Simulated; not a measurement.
# ZnCu2GeS4: unfolded bands, part 2 of 2

Aim: the bands of ZnCu2GeS4 unfolded onto the small cell's zone, to see what the superstructure does to them.

DFT, LDA, plane-wave PAW, default files, scalar-relativistic.

So far: Set-up; Effective bands.

## (2) Effective bands (continued)

The intensity has structure finer than the step of the table below, so its rows give means over 2.5 eV, whole bins alone (the curve runs from -27.2 to 1.47 eV). Peaks (eV: height): Ge K-beta valence -13.43: 55.1, -5.23: 100.0; Ge K-beta valence, E along x -13.43: 53.7, -5.33: 104; Ge K-beta valence, E along y -13.43: 53.7, -5.33: 104; Ge K-beta valence, E along z -13.53: 58.0, -5.03: 94.5; Ge L3-N1 -14.63: 59.0, -8.93: 100.0.

Shapes are the site's partial DOS without matrix elements, which overweights lines from ligand s bands. Table of intensity by emission energy less the core level's binding energy, zero at the valence-band maximum; means over each step; 7 of 12 lines; values in % of the unpolarised maximum:

```csv
emission energy less the core level's binding energy (eV),Ge K-beta valence,"Ge K-beta valence, E along x","Ge K-beta valence, E along y","Ge K-beta valence, E along z",Ge L3-N1,Zn L-alpha,Cu L-alpha
-25.0,1.09,1.08,1.08,1.12,0.442,0.0922,0.0594
-22.5,1.61,1.59,1.59,1.66,0.716,0.126,0.0760
-20.0,2.76,2.70,2.70,2.86,1.42,0.182,0.102
-17.5,6.36,6.20,6.20,6.68,4.98,0.293,0.152
-15.0,27.8,26.8,26.8,29.7,39.2,0.681,0.435
-12.5,38.4,37.7,37.7,39.9,13.7,1.42,0.669
-10.0,16.1,15.8,15.8,16.8,45.5,5.71,0.716
-7.5,43.8,42.9,42.9,45.7,35.5,58.8,2.08
-5.0,88.0,89.6,89.6,84.8,6.30,10.0,17.0
-2.5,42.6,44.8,44.8,38.3,10.0,3.00,66.8
0.0,17.8,20.0,20.0,13.4,3.77,0.833,23.9
```

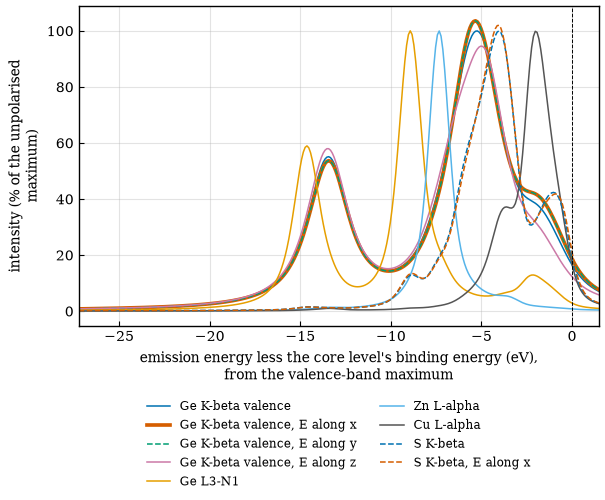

Intensity against emission energy less the core level's binding energy.

Sums over each group's atoms; left-over states aren't shared out by site. Site centres, by row:

```csv
group,element,shell,occupied states,centre of occupied part (eV),centre up to the window's top (eV)
Ge1,Ge,4s,1.31,-10.26,-6.559
Ge1,Ge,4p,2.192,-7.159,-1.505
Ge1,Ge,3d,9.998,-25.71,-25.71
Zn2,Zn,4s,0.7813,-7.378,-1.489
Zn2,Zn,3d,9.97,-7.189,-7.173
Cu3,Cu,4s,1.248,-8.027,-2.946
Cu3,Cu,3d,19.58,-2.366,-2.299
S5,S,3s,7.004,-12.55,-11.06
S5,S,3p,19.15,-4.165,-3.227
```

Shapes are the site's partial DOS without matrix elements, which overweights lines from ligand s bands. Emission peaks, by row:

```csv
line,energy (eV),height (%)
Ge K-beta valence,-13.46,55.13
Ge K-beta valence,-5.257,100
"Ge K-beta valence, E along x",-13.41,53.68
"Ge K-beta valence, E along x",-5.357,103.6
"Ge K-beta valence, E along y",-13.41,53.68
"Ge K-beta valence, E along y",-5.357,103.6
"Ge K-beta valence, E along z",-13.51,58.02
"Ge K-beta valence, E along z",-5.007,94.58
Ge L3-N1,-14.66,58.97
Ge L3-N1,-8.907,100
Ge L3-N1,-2.157,12.92
Zn L-alpha,-7.357,100
Cu L-alpha,-3.657,37.19
Cu L-alpha,-2.007,100
S K-beta,-8.807,12.93
S K-beta,-4.057,100
S K-beta,-1.007,42.36
"S K-beta, E along x",-8.857,13.48
"S K-beta, E along x",-4.057,102.1
"S K-beta, E along x",-0.9067,41.85
"S K-beta, E along y",-8.857,13.48
"S K-beta, E along y",-4.057,102.1
"S K-beta, E along y",-0.9067,41.85
"S K-beta, E along z",-8.807,11.86
"S K-beta, E along z",-3.957,96.39
"S K-beta, E along z",-1.157,44.32
"S L2,3",-13.46,100
"S L2,3",-8.907,8.519
"S L2,3",-1.407,5.47
```

Table of broadened DOS, unweighted empty DOS by E, zero at the valence-band maximum; read off at these points:

```csv
E (eV),"broadened DOS, unweighted empty DOS (states/eV/cell)"
0.000,4.6e-4
0.250,0.00896
0.500,0.0928
0.750,0.458
1.000,1.30
1.250,2.20
1.368,2.40
1.500,2.28
1.750,1.43
2.000,0.996
2.250,1.73
2.500,2.91
2.750,3.83
3.000,4.43
3.250,4.75
3.500,4.37
3.750,3.75
4.000,3.60
4.250,4.04
```

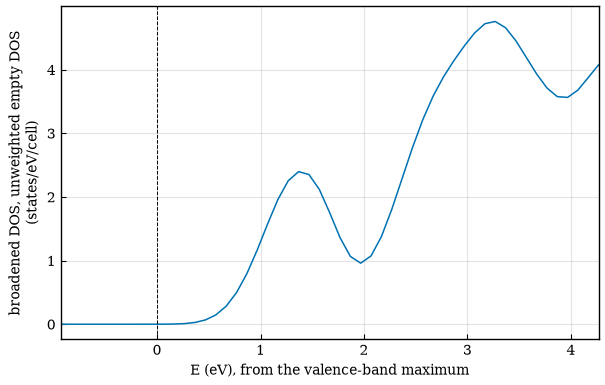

Broadened DOS, unweighted empty DOS, plotted against E.

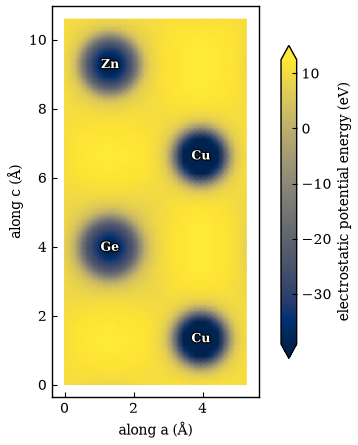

Electrostatic potential energy in the ac plane of the conventional cell at fractional y = 0.000, with atoms of Ge and Zn and Cu within 0.2 Å of it. With pseudopotentials it is smooth inside the atoms' cores, unlike the true potential. The map starts off the cell's origin, so that atoms lie inside it.

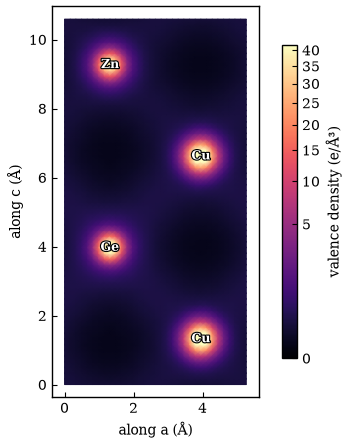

Valence density in the ac plane of the conventional cell at fractional y = 0.000, with atoms of Ge and Zn and Cu within 0.2 Å of it. It is the smooth field of the valence electrons, not physical close to the nuclei. The map starts off the cell's origin, so that atoms lie inside it. The colour scale is stretched toward low values.

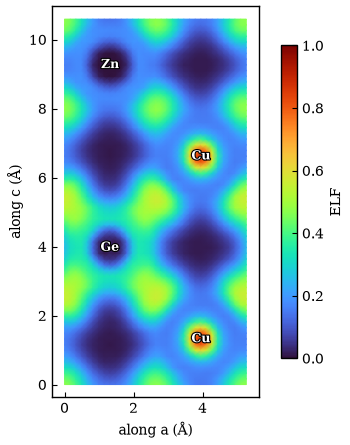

ELF in the ac plane of the conventional cell at fractional y = 0.000, with atoms of Ge and Zn and Cu within 0.2 Å of it. It is the smooth field of the valence electrons, not physical close to the nuclei. The map starts off the cell's origin, so that atoms lie inside it.

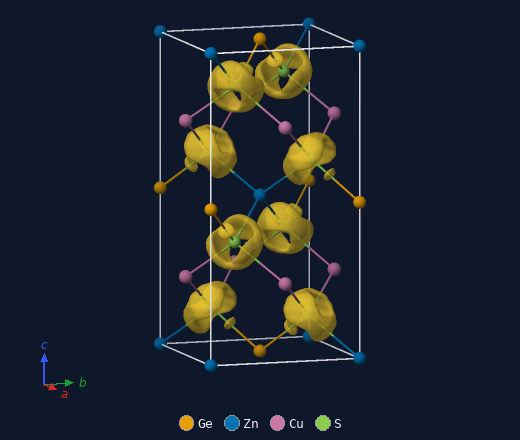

Surface of ELF = 0.82. Bonds to atoms that aren't drawn are left out.

Recipe: projected DOS times atomic cross section and asymmetry factor (linear light, 10° from the polarisation), occupied states only, Fermi edge at 300 K, a Lorentzian width of 0.05 eV growing by 0.03 eV per eV of binding energy, and a resolution of 0.1 eV. Curves are cut 10 eV under the photon energy, above any shell that the free atom's threshold puts out of reach, or at the lower edge of the window: 11.2 eV at 21.2 eV, 27.3 eV at 60 eV, 27.3 eV at 100 eV, 27.3 eV at 1486.7 eV and 27.3 eV at 9251.7 eV. A star in tables and legends marks shells that hold the states left over by the projection (1.0 % of the filled ones), a stand-in for orbitals that the files don't project on. Matrix elements of the solid and inelastic losses aren't modelled, nor non-dipole terms, which matter above 3 keV.

How the area divides among the shells (%):

```csv
shell,21.2 eV,60 eV,100 eV,1486.7 eV,9251.7 eV
Ge 4s,0.0,0.5,0.3,2.2,15.8
Ge 4p,4.2,0.1,0.1,1.6,2.5
Ge 3d,0.0,7.3,17.9,29.8,6.0
Zn 4s,0.0,0.2,0.1,0.7,4.8
Zn 3d,5.1,21.1,22.6,17.0,3.0
Cu 4s,0.1,0.2,0.1,0.8,5.2
Cu 3d,16.3,49.9,43.4,23.9,4.0
S 3s,0.0,7.6,4.4,15.9,55.1
S 3p,74.0,13.1,11.0,8.0,3.4
```

Cross sections used, in Mb an electron:

```csv
shell,21.2 eV,60 eV,100 eV,1486.7 eV,9251.7 eV
Ge 4s,0.0022,0.075,0.047,7.4e-4,1.6e-5
Ge 4p,0.73,0.023,0.016,3.6e-4,2.3e-6
Ge 3d,-,0.46,0.77,0.0019,1.7e-6
Zn 4s,0.018,0.040,0.026,4.0e-4,7.9e-6
Zn 3d,0.39,0.93,0.78,0.0011,8.4e-7
Cu 4s,0.027,0.028,0.018,2.8e-4,5.4e-6
Cu 3d,0.80,1.0,0.72,8.0e-4,5.7e-7
S 3s,-,0.19,0.12,9.8e-4,1.0e-5
S 3p,1.1,0.18,0.13,2.5e-4,5.0e-7
```

States with weight above 0.08 nearest the zero at Γ of the zone, within the window kept, -9.2 to 5.2 eV (levels that the program groups as degenerate share a row):

```csv
E (eV),"weight, total"
-3.73,0.53
-3.22,0.61
-2.32,0.47
-2.23,0.49
-0.32,0.74
0.00,1.49
0.36,0.66
1.85,0.17
3.17,0.34
3.68,0.71
```

States with weight above 0.08 nearest the zero at X of the zone, within the window kept, -9.2 to 5.2 eV (levels that the program groups as degenerate share a row):

```csv
E (eV),"weight, total"
-3.22,1.01
-2.32,0.50
-2.23,0.49
-0.32,0.23
0.00,0.46
0.37,0.21
1.85,0.76
3.17,0.45
3.53,0.34
3.68,0.12
```

States with weight above 0.08 nearest the zero at U of the zone, within the window kept, -9.2 to 5.2 eV (levels that the program groups as degenerate share a row):

```csv
E (eV),"weight, total"
-3.29,0.42
-2.28,0.08
-2.12,0.44
-2.05,0.45
-1.38,0.33
-0.98,0.26
-0.18,0.26
1.25,0.28
2.77,0.43
3.31,0.22
```

States with weight above 0.08 nearest the zero at K of the zone, within the window kept, -9.2 to 5.2 eV (levels that the program groups as degenerate share a row):

```csv
E (eV),"weight, total"
-2.34,0.45
-2.26,0.32
-2.19,0.24
-1.92,0.39
-1.65,0.41
-1.49,0.52
-1.27,0.08
1.50,0.16
2.52,0.54
2.85,0.19
```

At this lattice the functional leaves a pressure of -3.5 GPa, which narrows the bands against the functional's own equilibrium.

## (3) Other settings

This step: DFT, LDA, plane-wave PAW, default files, scalar-relativistic; changed: kpoints.mp_grid.grid = [4, 4, 4].

Other settings are tried.

Contents of input.yaml:

```yaml
crystal:
  lattice:
    - [-2.6342953058, 2.6342953058, 5.2958273112]
    - [2.6342953058, -2.6342953058, 5.2958273112]
    - [2.6342953058, 2.6342953058, -5.2958273112]
  atoms:
    - { symbol: Ge, position: [0.5, 0.5, 0.0] }
    - { symbol: Zn, position: [0.0, 0.0, 0.0] }
    - { symbol: Cu, position: [0.75, 0.25, 0.5] }
    - { symbol: Cu, position: [0.25, 0.75, 0.5] }
    - { symbol: S, position: [0.6154192, 0.12987864, 0.0] }
    - { symbol: S, position: [0.3845808, 0.3845808, 0.51445944] }
    - { symbol: S, position: [0.12987864, 0.6154192, 0.0] }
    - { symbol: S, position: [0.87012136, 0.87012136, 0.48554056] }
kpoints:
  mp_grid: { grid: [4, 4, 4] }
scf:
  occupations: { method: fermi_dirac, width: 0.02 }
  n_extra_bands: 10
hamiltonian:
  xc: lda
  pseudopotentials: { kind: paw }
output:
  forces: true
  stress: true
  eigenstates:
    kpoints:
      - [0.0, 0.0, 0.0]
      - [0.25086, 0.25086, -0.25086]
      - [-0.49828, -0.49828, 0.49828]
      - [-0.24742, -0.24742, 0.24742]
      - [0.00344, 0.00344, -0.00344]
      - [0.128225, -0.121345, -0.00344]
      # [... 12 more points ...]
      - [0.25301, -0.24613, -0.25301]
      - [0.128225, -0.121345, -0.128225]
    e_range: [-12.0, 8.0]
    unfold: { supercell_matrix: [[2, 0, -1], [0, 2, -1], [-1, -1, 2]] }
```

Started as:

```console
dft run input.yaml --threads 4 --pin off --max-ram 10240MiB --backend cpu --events-out ev --progress --plain --runs-dir out
```

Numbers of over 12 decimals in the logs are rounded to 6 here.

The program printed:

```text
[...]
Crystal: 8 atoms, lattice volume = 147.002 Å³
Basis set: ecut = 420 eV, 2897 PW (Γ)
Bands: 54, of which v1, the nominal top of the filled ones, is band 44 counted from 1 (43 counted from 0)
Symmetry: 8 space group operations
[...]
k-points: 13 of 64 (time reversal used)
[...]
SCF iter   1: F=—  HF=-24055.401441 eV  |F-HF|=—  |Δ(HF+E_count)|=         —  Δρ=1.06e-2  dr2=9.48e-2  ethr=1.77e-3  ⟨swp⟩=6.3  Hψ=2758  notcnv=0  defer=2
[...]
SCF iter   9: F=-24055.375185 eV  HF=-24055.375185 eV  |F-HF|=4.57e-9  |Δ(HF+E_count)|=   1.24e-8  Δρ=4.48e-6  dr2=1.96e-8  ethr=1.14e-10  ⟨swp⟩=9.1  Hψ=2802  notcnv=0
SCF 1 converged in 9 iterations: F = -24055.375185 eV  dr2 = 1.96e-8
[...]
NSCF: frozen V_eff on 20 k-points
SCF converged after 9 iterations
Free energy (F): -24055.375185 eV
[...]
Internal energy: -24055.375183 eV  (E = F + TS)
E sigma→0 (E₀):  -24055.375184 eV
Entropy (-TS):   -0.000002 eV (-0.000 meV/atom)
Fermi energy:    8.330343 eV
[...]
--- Forces (eV/Å), atoms counted from 1 ---
  atom   1  Ge     0.00000000     0.00000000    -0.00000000
  atom   2  Zn     0.00000000     0.00000000     0.00000000
  atom   3  Cu     0.00000000    -0.00000000    -0.00000000
  atom   4  Cu     0.00000000     0.00000000    -0.00000000
  atom   5  S     -0.09120724     0.09120724    -0.20897155
  atom   6  S     -0.09120724    -0.09120724     0.20897155
  atom   7  S      0.09120724    -0.09120724    -0.20897155
  atom   8  S      0.09120724     0.09120724     0.20897155
  max |Σ_I F_I| component: 4.16e-17 eV/Å
--- Stress (GPa, compression-positive) ---
       -3.495211      -0.000000       0.000000
       -0.000000      -3.495211       0.000000
        0.000000      -0.000000      -3.518386
  P = ⅓ Tr σ = -3.5029 GPa (-35.029 kbar)
--- Band table (eV; the first three rows and the last of 13) ---
  k-point 0: bands = [... 40 lower, 6.2713, 7.8256, 8.1415, 8.1415, 8.5053, 9.9934, 11.3150, 11.6719, ... 6 higher]
  k-point 1: bands = [... 40 lower, 6.7651, 7.0266, 7.1549, 7.9580, 9.3942, 10.9126, 11.4568, 11.6847, ... 6 higher]
  k-point 2: bands = [... 40 lower, 6.6735, 7.5409, 7.6049, 7.7934, 8.7728, 10.4231, 10.9100, 12.3498, ... 6 higher]
  k-point 12: bands = [... 40 lower, 6.5751, 6.6852, 7.3539, 7.3539, 9.5724, 10.1099, 10.1099, 10.1960, ... 6 higher]
```

Elapsed: 4 s, on 4 threads of Intel Xeon 6975P-C (Granite Rapids), shared host; peak memory 0.73 GiB.

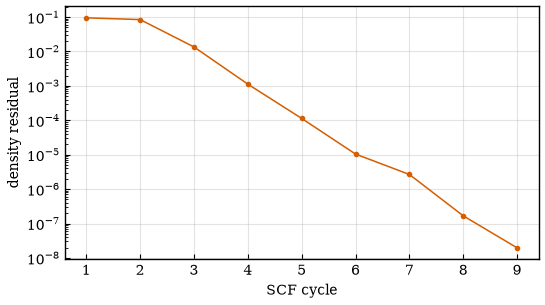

Residual by cycle in this run.

The setting was moved on purpose (kpoints.mp_grid.grid = [4, 4, 4]), yet the run converged, and its energy lies within 1 meV an atom of the base run's, at the same geometry.

The two runs compared:

```csv
quantity,this run,sound run,difference
free energy (eV),-24055.38,-24055.38,0.00595
energy at zero smearing (eV),-24055.38,-24055.38,0.00596
Fermi energy (eV),8.3303,8.3316,-0.00121
pressure (GPa),-3.5029,-3.4783,-0.0247
gap on the k-mesh (eV),0.36387,0.36547,-0.00160
```

## (4) Outcome

| Quantity | Value |
| --- | --- |
| least gap of the main run, on its meshes and path | 0.37 eV |
| valence top among the solved points | 0.00 eV, weight 0.74 at (0.00, 0.00, 0.00) of the small cell's zone |
| conduction bottom among the solved points | 0.36 eV, weight 0.66 at (0.00, 0.00, 0.00) of the small cell's zone |
| weight of the stored levels near the edges (6 eV each way at most) held by levels of under half a state | 65 %, in 20.6 levels a point |
| strongest listed peak within 13 eV of the zero, at 1486.7 eV | 7.4 eV binding, mostly Zn 3d |
| strongest listed peak within 13 eV of the zero, at 21.2 eV | 3.9 eV binding, mostly S 3p |
| Zn 3d centre of the filled part | -7.19 eV (10.0 states an atom) |

What this shows: In ZnCu2GeS4, 7 % of the unfolded weight of the stored levels near the edges (6 eV each way at most) lies in levels of weight 0.8 or more, which follow one band of the small cell, and 65 % in levels under 0.5; close or degenerate levels can share a band's weight without a visible splitting, and the cell has a gap of 0.37 eV. At 21.2 eV the valence spectrum has its highest listed peaks within 10.8 eV at 2.2 eV (Cu 3d), 3.4 eV (S 3p), 3.9 eV (S 3p), 4.8 eV (S 3p) and 5.4 eV (S 3p). At 1486.7 eV the valence spectrum has its highest listed peaks within 13 eV at 1.7 eV (Cu 3d), 2.2 eV (Cu 3d), 3.9 eV (Cu 3d) and 7.4 eV (Zn 3d). The shell named is the one with most of the intensity, cross sections included, not always the one with most states there. In the main run, from 1486.7 eV towards hard X-rays the S 3s share grows by 39 points, as its cross section falls more slowly with photon energy than those of the shells it gains on. The structure comes from a computed Materials Project entry, not from a measurement. Semilocal functionals put filled localised shells such as Ge 3d too near the top of the filled states. Semilocal Kohn–Sham gaps are too small. The small cell is a construct: the lattice that results if the sites told apart by the superstructure are taken as alike. No such crystal need exist. Point labels of the unfolded spectra are those of the small cell's ideal zone; band tables of other cells use their own zones, and a strained cell shifts the points a little. In an ordered cell, fractional weights come from the new period, which folds the small cell's bands onto each other and mixes them.

[Logs are printed without paths, hosts, clocks, repeated set-up lines and the standing remarks that a program may print on its own settings, such as how far it seeks lower states.]

[Hosts, paths, dates, database ids (printed as entryN), source tags and the programs' standing remarks are cut or masked in the printed files.]

[Maps of the electrostatic potential energy from the program leave out the sawtooth potential of an applied field or a dipole correction, so their vacuum need not be flat; work functions include it.]
